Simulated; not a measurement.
## Single-point calculation of Na4O2

System: Na4O2.
Method: RKS PBE0-D4/def2-TZVP.

The geometry comes from this level: r2SCAN-D4/def2-SVP. Figures and captions count atoms from 1; the log counts them from 0 in places.

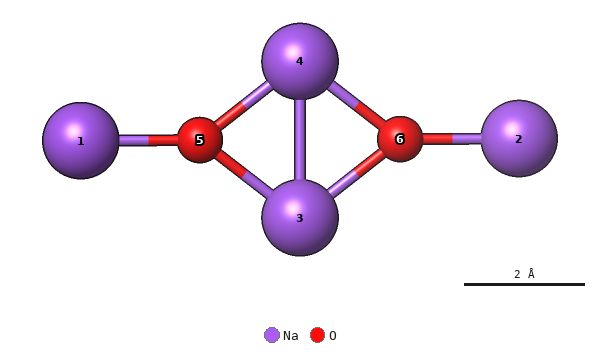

The input geometry (ball-and-stick view, seen at a tilt; atoms are numbered from 1 in the order of the input). Sticks mark near contacts. Bond lengths as drawn: Na–Na 2.62 Å and Na–O 2.00 to 2.14 Å.

### The input
```yaml
crystal:
  periodic: [false, false, false]
  atoms:
    - {symbol: Na, position_ang: [2.741199, -0.810488, 2.338771]}
    - {symbol: Na, position_ang: [-2.749399, 0.807618, -2.330210]}
    - {symbol: Na, position_ang: [-0.002417, -1.239862, -0.426800]}
    - {symbol: Na, position_ang: [0.007135, 1.241544, 0.421855]}
    - {symbol: O, position_ang: [1.260051, -0.368451, 1.063035]}
    - {symbol: O, position_ang: [-1.256580, 0.369640, -1.066651]}
basis:
  gaussian: {orbitals: def2-TZVP, initial_orbitals: start.molden}
hamiltonian: {xc: pbe0, dispersion: d4}
scf: {omitted_lower_state_checks: [starts]}
output: {forces: true, orbitals: {seedname: orbitals}}
```

Run on 4 threads of Arm Neoverse V2, 95 GiB of memory available, shared host.

Launched with:
```bash
dft run in.yaml --threads 4 --pin off --events-out ev --progress --plain --max-ram 3916MiB
```

### The program's output
```
Functional definition: PBE0
  name "PBE0"
  cite "Adamo & Barone, J. Chem. Phys. 110, 6158 (1999) doi:10.1063/1.478522"
  cite "Perdew, Burke & Ernzerhof, Phys. Rev. Lett. 77, 3865 (1996) doi:10.1103/PhysRevLett.77.3865"
  parent pbe
  parameter a = 0.25
  parameter kappa = 0.804
  parameter beta = 0.06672455060314922
  exchange = (1 - a)*pbe_x(kappa = kappa, mu = beta*pi^2/3) + a*exact_x
  correlation = pbe_c(beta = beta)
these checks for a lower state are left out or cut short: starts
1446 factors; their error is unknown
mean field evaluation 1: about -21743.2030 eV, gradient 1.4e2 eV
mean field evaluation 2: about -21746.0889 eV, gradient 3.4e0 eV
mean field evaluation 4: about -21746.2617 eV, gradient 1.7e-1 eV
mean field evaluation 8: about -21746.2619 eV, gradient 1.4e-5 eV
mean field -21746.26186852 eV, -799.1603835226 hartree, gradient 1.4e-5 eV, S^2 0.000000; 0 other end points of the search recorded, 0 dependent functions left out
the calculation of the forces begins
reference -21746.26191436 eV, -799.1603852069 hartree; 30, 30 occupied and 160, 160 virtual orbitals, 1446 factors
Total energy: -21746.36781678 eV, -799.1642770492 hartree
Atom 0 at     2.741199    -0.810488     2.338771 Å, force    -0.133336     0.040147    -0.115872 eV/Å
Atom 1 at    -2.749399     0.807618    -2.330210 Å, force     0.135319    -0.039714     0.114531 eV/Å
Atom 2 at    -0.002417    -1.239862    -0.426800 Å, force    -0.000059     0.030249     0.010478 eV/Å
Atom 3 at     0.007135     1.241544     0.421855 Å, force    -0.000166    -0.030533    -0.010189 eV/Å
Atom 4 at     1.260051    -0.368451     1.063035 Å, force     0.165745    -0.049630     0.143680 eV/Å
Atom 5 at    -1.256580     0.369640    -1.066651 Å, force    -0.167503     0.049481    -0.142629 eV/Å
Dipole moment:    -0.006333    -0.002173     0.006587 e Å
Checks for a lower state left out: starts
```

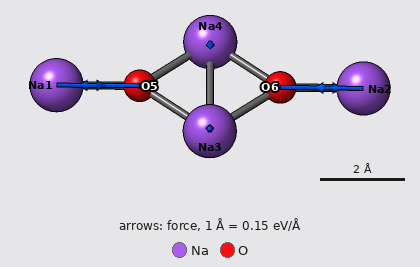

Forces on the atoms as blue arrows (ball-and-stick view, seen at a tilt; atoms are numbered from 1 in the order of the input). The largest act on O5, O6 (0.23 eV/Å); Na1, Na2 (0.18 eV/Å). The geometry is not a stationary point of this energy.

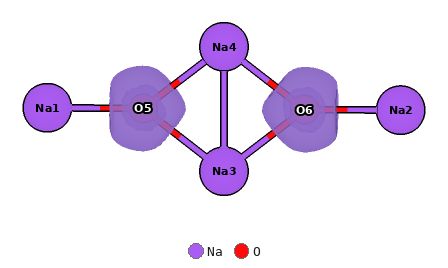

Isosurface of the electron localisation function at 0.75 (purple), seen face on. Core shells and regions of very low density are left out. Values along some short contacts: Na–O (2.00 Å): the ELF peaks at about 0.85 in the valence shell of O, 0.6 Å from its nucleus, and is about 0.15 at the midpoint. Na–Na (2.62 Å): the ELF is about 0 at the midpoint.

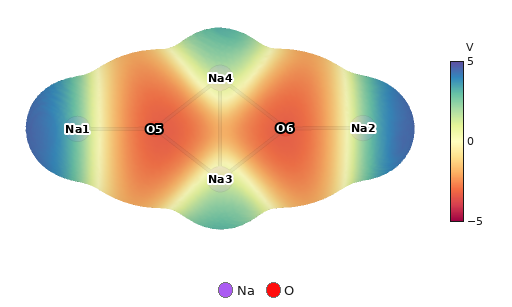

The molecular electrostatic potential painted on the density surface at 0.002 e/bohr³, seen face on; red is negative and blue positive.

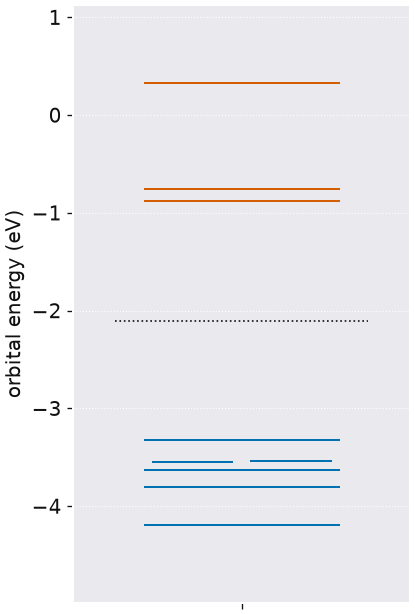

Orbital energies near the frontier; the dotted line parts filled from empty levels, and levels within 0.02 eV of each other stand side by side. Highest filled −3.32 eV, lowest empty −0.88 eV, 2.44 eV apart.

### Results in brief

| quantity | value |
| --- | --- |
| outcome | converged |
| total energy | −21746.3678 eV |
| mean-field energy | −21746.2619 eV |
| dispersion energy | −0.1059 eV |
| SCF solution under orbital rotations | stable |
| HOMO | −3.32 eV |
| LUMO | −0.88 eV |
| largest force (length of the vector) | 0.225 eV/Å |
| dipole moment | 0.05 D |
| wall time | 4.1 s (CPU time 15 s) |
| peak memory | 0.58 GiB |
